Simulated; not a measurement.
# AlBO3 (R-3c): the host for defect calculations, part 2 of 2

Aim: the runs on the perfect crystal AlBO3 (R-3c) that a defect calculation needs first.

Plane-wave PAW DFT, PBEsol; relaxation of the host's cell and atoms (the session's first sound run).

So far. Step 3 (Dielectric tensors of the host): The principal values of the electronic dielectric tensor are 3.06, 3.35 and 3.35. The principal values of the static dielectric tensor are 8.51, 8.63 and 8.63.

### 4. Defect free supercell relaxed in its symmetry

This step: plane-wave PAW DFT, PBEsol; relaxation of the defect-free supercell in its symmetry.

System of this step: AlBO3 (R-3c). The cell holds 80 atoms: 16 Al, 16 B and 48 O. Cell: a = 10.516 Å, b = 10.516 Å, c = 10.516 Å, α = 50.4°, β = 50.4°, γ = 50.4°.

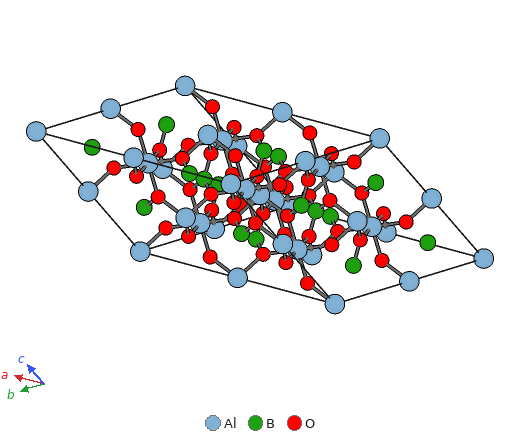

The cell of this step (aluminium light blue, boron green, oxygen red). Bonds to atoms that aren't drawn are left out. Some periodic images of atoms are drawn too.

Input file pristine.symmetric/input.yaml:

```yaml
crystal:
  lattice:
    - [4.4753042491, 2.5838181129, 9.1582650571]
    - [-4.4753042491, 2.5838181129, 9.1582650571]
    - [0.0, -5.1676362259, 9.1582650571]
  atoms:
    - { symbol: Al, position: [0.0, 0.0, 0.0] }
    - { symbol: Al, position: [0.25, 0.25, 0.25] }
    - { symbol: B, position: [0.125, 0.125, 0.125] }
    - { symbol: B, position: [0.375, 0.375, 0.375] }
    - { symbol: O, position: [0.125, 0.4706316314, 0.2793683686] }
    - { symbol: O, position: [0.4706316314, 0.2793683686, 0.125] }
    - { symbol: O, position: [0.2206316314, 0.375, 0.0293683686] }
    - { symbol: O, position: [0.375, 0.0293683686, 0.2206316314] }
    - { symbol: O, position: [0.0293683686, 0.2206316314, 0.375] }
    - { symbol: O, position: [0.2793683686, 0.125, 0.4706316314] }
    - { symbol: Al, position: [0.0, 0.0, 0.5] }
    - { symbol: Al, position: [0.25, 0.25, 0.75] }
    - { symbol: B, position: [0.125, 0.125, 0.625] }
    - { symbol: B, position: [0.375, 0.375, 0.875] }
    - { symbol: O, position: [0.125, 0.4706316314, 0.7793683686] }
    - { symbol: O, position: [0.4706316314, 0.2793683686, 0.625] }
    - { symbol: O, position: [0.2206316314, 0.375, 0.5293683686] }
    - { symbol: O, position: [0.375, 0.0293683686, 0.7206316314] }
    - { symbol: O, position: [0.0293683686, 0.2206316314, 0.875] }
    - { symbol: O, position: [0.2793683686, 0.125, 0.9706316314] }
    - { symbol: Al, position: [0.0, 0.5, 0.0] }
    - { symbol: Al, position: [0.25, 0.75, 0.25] }
    - { symbol: B, position: [0.125, 0.625, 0.125] }
    - { symbol: B, position: [0.375, 0.875, 0.375] }
    - { symbol: O, position: [0.125, 0.9706316314, 0.2793683686] }
    - { symbol: O, position: [0.4706316314, 0.7793683686, 0.125] }
    - { symbol: O, position: [0.2206316314, 0.875, 0.0293683686] }
    - { symbol: O, position: [0.375, 0.5293683686, 0.2206316314] }
    - { symbol: O, position: [0.0293683686, 0.7206316314, 0.375] }
    - { symbol: O, position: [0.2793683686, 0.625, 0.4706316314] }
    - { symbol: Al, position: [0.0, 0.5, 0.5] }
    - { symbol: Al, position: [0.25, 0.75, 0.75] }
    - { symbol: B, position: [0.125, 0.625, 0.625] }
    - { symbol: B, position: [0.375, 0.875, 0.875] }
    - { symbol: O, position: [0.125, 0.9706316314, 0.7793683686] }
    - { symbol: O, position: [0.4706316314, 0.7793683686, 0.625] }
    - { symbol: O, position: [0.2206316314, 0.875, 0.5293683686] }
    - { symbol: O, position: [0.375, 0.5293683686, 0.7206316314] }
    - { symbol: O, position: [0.0293683686, 0.7206316314, 0.875] }
    - { symbol: O, position: [0.2793683686, 0.625, 0.9706316314] }
    - { symbol: Al, position: [0.5, 0.0, 0.0] }
    - { symbol: Al, position: [0.75, 0.25, 0.25] }
    - { symbol: B, position: [0.625, 0.125, 0.125] }
    - { symbol: B, position: [0.875, 0.375, 0.375] }
    - { symbol: O, position: [0.625, 0.4706316314, 0.2793683686] }
    - { symbol: O, position: [0.9706316314, 0.2793683686, 0.125] }
    - { symbol: O, position: [0.7206316314, 0.375, 0.0293683686] }
    - { symbol: O, position: [0.875, 0.0293683686, 0.2206316314] }
    - { symbol: O, position: [0.5293683686, 0.2206316314, 0.375] }
    - { symbol: O, position: [0.7793683686, 0.125, 0.4706316314] }
    - { symbol: Al, position: [0.5, 0.0, 0.5] }
    - { symbol: Al, position: [0.75, 0.25, 0.75] }
    - { symbol: B, position: [0.625, 0.125, 0.625] }
    - { symbol: B, position: [0.875, 0.375, 0.875] }
    - { symbol: O, position: [0.625, 0.4706316314, 0.7793683686] }
    - { symbol: O, position: [0.9706316314, 0.2793683686, 0.625] }
    - { symbol: O, position: [0.7206316314, 0.375, 0.5293683686] }
    - { symbol: O, position: [0.875, 0.0293683686, 0.7206316314] }
    - { symbol: O, position: [0.5293683686, 0.2206316314, 0.875] }
    - { symbol: O, position: [0.7793683686, 0.125, 0.9706316314] }
    - { symbol: Al, position: [0.5, 0.5, 0.0] }
    - { symbol: Al, position: [0.75, 0.75, 0.25] }
    - { symbol: B, position: [0.625, 0.625, 0.125] }
    - { symbol: B, position: [0.875, 0.875, 0.375] }
    - { symbol: O, position: [0.625, 0.9706316314, 0.2793683686] }
    - { symbol: O, position: [0.9706316314, 0.7793683686, 0.125] }
    - { symbol: O, position: [0.7206316314, 0.875, 0.0293683686] }
    - { symbol: O, position: [0.875, 0.5293683686, 0.2206316314] }
    - { symbol: O, position: [0.5293683686, 0.7206316314, 0.375] }
    - { symbol: O, position: [0.7793683686, 0.625, 0.4706316314] }
    - { symbol: Al, position: [0.5, 0.5, 0.5] }
    - { symbol: Al, position: [0.75, 0.75, 0.75] }
    - { symbol: B, position: [0.625, 0.625, 0.625] }
    - { symbol: B, position: [0.875, 0.875, 0.875] }
    - { symbol: O, position: [0.625, 0.9706316314, 0.7793683686] }
    - { symbol: O, position: [0.9706316314, 0.7793683686, 0.625] }
    - { symbol: O, position: [0.7206316314, 0.875, 0.5293683686] }
    - { symbol: O, position: [0.875, 0.5293683686, 0.7206316314] }
    - { symbol: O, position: [0.5293683686, 0.7206316314, 0.875] }
    - { symbol: O, position: [0.7793683686, 0.625, 0.9706316314] }
basis:
  ecutwfc: 420
  xc_grid: 2
hamiltonian:
  xc: pbesol
kpoints:
  mp_grid: { grid: [1, 1, 1] }
scf:
  occupations: { method: fermi_dirac, width: 0.01 }
  max_iter: 100
  lower_state_search: "off"
output:
  forces: true
relax:
  f_tol: 0.015
  max_steps: 60
  escape_saddle: false
checkpoint:
  write: "../pristine.symmetric.run"
  compress: false
  write_wavefunctions: false
  write_every: 100000
```

Run with:

```console
dft run input.yaml --threads 32 --pin off --max-ram 131891MiB --backend cuda --events-out ev --progress --plain --runs-dir out
```

Numbers of over 12 decimals in the logs are rounded to 6 here.

The log of the run:

```text
[...]
device memory: the entry about to start is reckoned to put 2.9 GiB on a device that reports 182.5 GiB free
GPU FFT provider: cuFFT
GPU libraries: cuBLAS 13.8.1, cuFFT 12.4.0, cuSOLVER 12.3.2
GPU matrix products: emulated (plane waves: as basis.precision tells), large ones in fixed point in workspaces of 1.00 GiB
Crystal: 80 atoms, lattice volume = 635.403 Å³
Basis set: ecut = 420 eV, 12439 PW (Γ), exchange–correlation on 144×144×144 points (8 copies of the dense FFT grid, shifted against one another)
Bands: 272, of which v1, the nominal top of the filled ones, is band 192 counted from 1 (191 counted from 0)
Symmetry: 96 space group operations
[...]
k-points: 1
[...]
GPU buffer pool allocated for 373248 grid points (all kernels)
GPU transforms: local potential and band sums: pruned to the plane-wave sphere, on 72×72×72
[...]
SCF iter   1: F=—  HF=-37855.672728 eV  |Δ(HF+E_count)|=         —  Δρ=1.40e-2  dr2=9.01e-1  Hψ=1162
[...]
SCF iter   6: F=-37855.393597 eV  HF=-37855.393597 eV  |Δ(HF+E_count)|=   8.09e-7  Δρ=2.14e-6  dr2=2.90e-8  Hψ=601
SCF 1 converged in 6 iterations: F = -37855.393597 eV  dr2 = 2.90e-8
[...]
relax step   1: F+E_penalty+E_count = -37855.39359652 eV  Δ(F+E_penalty+E_count) = +0.000e0 eV  max|allowed force component| = 2.932e-2 eV/Å  Δτ_max = 0.0000 Å  (6 SCF iters, dr2 threshold 5.63e-6 eV, accepted)
[...]
SCF iter   3: F=-37855.393937 eV  HF=-37855.393937 eV  |Δ(HF+E_count)|=   5.46e-6  Δρ=5.03e-6  dr2=6.41e-8  Hψ=998
SCF 2 converged in 3 iterations: F = -37855.393937 eV  dr2 = 6.41e-8
relax step   2: F+E_penalty+E_count = -37855.39393740 eV  Δ(F+E_penalty+E_count) = -3.409e-4 eV  max|allowed force component| = 1.264e-2 eV/Å  Δτ_max = 0.0003 Å  (3 SCF iters, accepted)
SCF converged after 3 iterations
Free energy (F): -37855.393937 eV
[...]
Internal energy: -37855.393937 eV  (E = F + TS)
E sigma→0 (E₀):  -37855.393937 eV
Fermi energy:    10.223051 eV
[...]
--- Forces (eV/Å), atoms counted from 1 ---
  atom   1  Al    -0.00000000    -0.00000000    -0.00000000
  atom   2  Al    -0.00000000    -0.00000000    -0.00000000
  atom   3  B      0.00000000    -0.00000000     0.00000000
  atom   4  B     -0.00000000    -0.00000000    -0.00000000
  atom   5  O      0.00631872    -0.01094434    -0.00000000
  atom   6  O     -0.01263743    -0.00000000    -0.00000000
  [... 74 more lines of this table ...]
  max |Σ_I F_I| component: 4.34e-17 eV/Å
--- Relaxed structure (2 steps of the walk, 2 accepted, 0 SCFs on fresh bases) ---
  F+E_penalty+E_count = -37855.39393740 eV   max|allowed force component| = 1.264e-2 eV/Å
  atoms:
    - { symbol: Al, position: [0, 0, 0] }
    - { symbol: Al, position: [0.250000, 0.250000, 0.250000] }
    - { symbol: B, position: [0.125000, 0.125000, 0.125000] }
    - { symbol: B, position: [0.375000, 0.375000, 0.375000] }
    - { symbol: O, position: [0.125000, 0.470594, 0.279406] }
    - { symbol: O, position: [0.470594, 0.279406, 0.125] }
  [... 74 more lines of this table ...]
```

It took 1.9 s on 1 × NVIDIA GB200 with 32 threads of Arm Neoverse V2, shared host; peak memory 1.2 GiB; 5.5 s of CPU time.

Hardly anything moved in the relaxation; the energy changed by under 0.2 meV an atom.

### 5. Defect free supercell relaxed from displaced atoms

This step: plane-wave PAW DFT, PBEsol; relaxation of the defect-free supercell from random displacements, a test of the host's stability.

pristine.rattled/input.yaml, as its differences from pristine.symmetric/input.yaml of step 4:

```diff
@@ -101,6 +101,6 @@
   f_tol: 0.015
-  max_steps: 60
-  escape_saddle: false
+  max_steps: 120
+  random_displacement: { amplitude: 0.06, seed: 5124 }
 checkpoint:
-  write: "../pristine.symmetric.run"
+  write: "../pristine.rattled.run"
   compress: false
```

The log of the run:

```text
[...]
GPU FFT provider: cuFFT
GPU libraries: cuBLAS 13.8.1, cuFFT 12.4.0, cuSOLVER 12.3.2
[...]
Crystal: 80 atoms, lattice volume = 635.403 Å³
Basis set: ecut = 420 eV, 12439 PW (Γ), exchange–correlation on 144×144×144 points (8 copies of the dense FFT grid, shifted against one another)
Bands: 272, of which v1, the nominal top of the filled ones, is band 192 counted from 1 (191 counted from 0)
Symmetry: 1 space group operations
k-points: 1
[...]
GPU buffer pool allocated for 373248 grid points (all kernels)
[...]
SCF iter   1: F=—  HF=-37851.739497 eV  |Δ(HF+E_count)|=         —  Δρ=1.40e-2  dr2=8.90e-1  Hψ=1317
[...]
SCF iter   6: F=-37851.461320 eV  HF=-37851.461320 eV  |Δ(HF+E_count)|=   5.46e-6  Δρ=1.51e-5  dr2=7.97e-7  Hψ=889
SCF 1 converged in 6 iterations: F = -37851.461320 eV  dr2 = 7.97e-7
[...]
relax step   1: F+E_penalty+E_count = -37851.46132028 eV  Δ(F+E_penalty+E_count) = +0.000e0 eV  max|allowed force component| = 4.756e0 eV/Å  Δτ_max = 0.0000 Å  (6 SCF iters, dr2 threshold 5.63e-6 eV, accepted)
[...]
relax step   2: F+E_penalty+E_count = -37854.19018452 eV  Δ(F+E_penalty+E_count) = -2.729e0 eV  max|allowed force component| = 2.490e0 eV/Å  Δτ_max = 0.0815 Å  (6 SCF iters, dr2 threshold 1.00e-4 eV, accepted)
relax step   3: F+E_penalty+E_count = -37855.39262472 eV  Δ(F+E_penalty+E_count) = -1.202e0 eV  max|allowed force component| = 3.818e-2 eV/Å  Δτ_max = 0.0623 Å  (5 SCF iters, dr2 threshold 1.00e-4 eV, accepted)
relax step   4: F+E_penalty+E_count = -37855.39263374 eV  Δ(F+E_penalty+E_count) = -9.022e-6 eV  max|allowed force component| = 3.861e-2 eV/Å  Δτ_max = 0.0000 Å  (4 SCF iters, accepted)
SCF iter   1: F=—  HF=-37855.392424 eV  |Δ(HF+E_count)|=         —  Δρ=4.54e-4  dr2=8.15e-4  Hψ=517
[...]
SCF iter   5: F=-37855.394014 eV  HF=-37855.394014 eV  |Δ(HF+E_count)|=   1.27e-7  Δρ=4.33e-6  dr2=9.23e-8  Hψ=801
SCF 5 converged in 5 iterations: F = -37855.394014 eV  dr2 = 9.23e-8
relax step   5: F+E_penalty+E_count = -37855.39401428 eV  Δ(F+E_penalty+E_count) = -1.381e-3 eV  max|allowed force component| = 1.297e-3 eV/Å  Δτ_max = 0.0039 Å  (5 SCF iters, accepted)
SCF converged after 5 iterations
Free energy (F): -37855.394014 eV
[...]
Internal energy: -37855.394014 eV  (E = F + TS)
E sigma→0 (E₀):  -37855.394014 eV
Fermi energy:    10.221793 eV
[...]
--- Forces (eV/Å), atoms counted from 1 ---
  atom   1  Al    -0.00032623    -0.00052972     0.00057777
  atom   2  Al     0.00012782    -0.00009755    -0.00003154
  atom   3  B      0.00042823     0.00002349    -0.00015066
  atom   4  B     -0.00035175    -0.00016040     0.00019522
  atom   5  O     -0.00022624    -0.00020071     0.00085255
  atom   6  O     -0.00035521     0.00027817     0.00007494
  [... 74 more lines of this table ...]
  max |Σ_I F_I| component: 7.01e-5 eV/Å
--- Relaxed structure (5 steps of the walk, 5 accepted, 0 SCFs on fresh bases) ---
  F+E_penalty+E_count = -37855.39401428 eV   max|allowed force component| = 1.297e-3 eV/Å
  atoms:
    - { symbol: Al, position: [-0.000279, 0.000513, -0.000264] }
    - { symbol: Al, position: [0.249716, 0.250518, 0.249741] }
    - { symbol: B, position: [0.124720, 0.125526, 0.124732] }
    - { symbol: B, position: [0.374725, 0.375510, 0.374738] }
    - { symbol: O, position: [0.124715, 0.471077, 0.279171] }
    - { symbol: O, position: [0.470284, 0.279949, 0.124746] }
  [... 74 more lines of this table ...]
```

Wall time 2.9 s (1 × NVIDIA GB200 with 32 threads); peak memory 1.2 GiB.

Relaxation path:

| step | energy less that of the first step (eV) | largest force component (eV/Å) |
| --- | --- | --- |
| 1 | 0.0000 | 4.7556 |
| 2 | -2.7289 | 2.4895 |
| 3 | -3.9313 | 0.0382 |
| 4 | -3.9313 | 0.0386 |
| 5 | -3.9327 | 0.0013 |

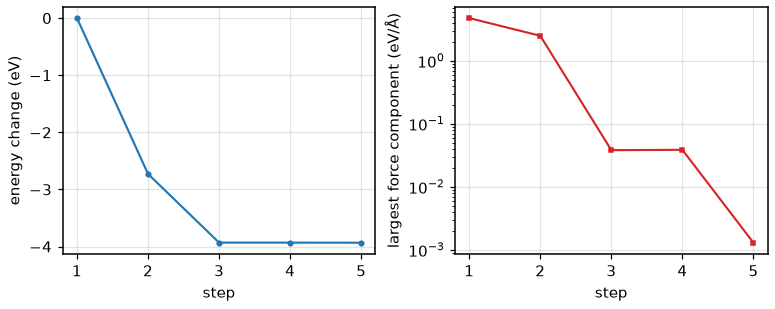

Energy and largest force along the relaxation.

The relaxation ends 49 meV an atom lower than the displaced start, with a largest force component of 0.0013 eV/Å.

### 6. Outcome

| Quantity | Value |
| --- | --- |
| primitive cell vectors, lengths | 5.258, 5.258, 5.258 Å |
| electronic dielectric constant | principal values (3.06, 3.35, 3.35) |
| static dielectric constant | principal values (8.51, 8.63, 8.63) |
| gap on the k-mesh of the response run (PBEsol) | 5.82 eV |
| supercell relaxed in its symmetry less the displaced and relaxed one | 0.000 eV |

In words: Step 5: The energy fell by 3.933 eV from the randomly displaced start; the atoms end within 0.005 Å of the sites as typed, once the mean shift is taken out. The displaced cell ends within 0.01 eV of the symmetric one relaxed in its symmetry, so no lower structure shows in this supercell. The k-mesh can miss the band edges, so this gap is an upper bound at this level. All at zero temperature.

[Logs are printed without paths, hosts, clocks, repeated set-up lines and the standing remarks that a program may print on its own settings, such as how far it seeks lower states.]

[Hosts, paths, dates, database ids (printed as entryN), source tags and the programs' standing remarks are cut or masked in the printed files.]

[Runs of the host that timed out are not shown.]

[For some hosts the program warned that the k-mesh of the response run may be too coarse for force constants and the static dielectric constant; such warnings are not always shown.]
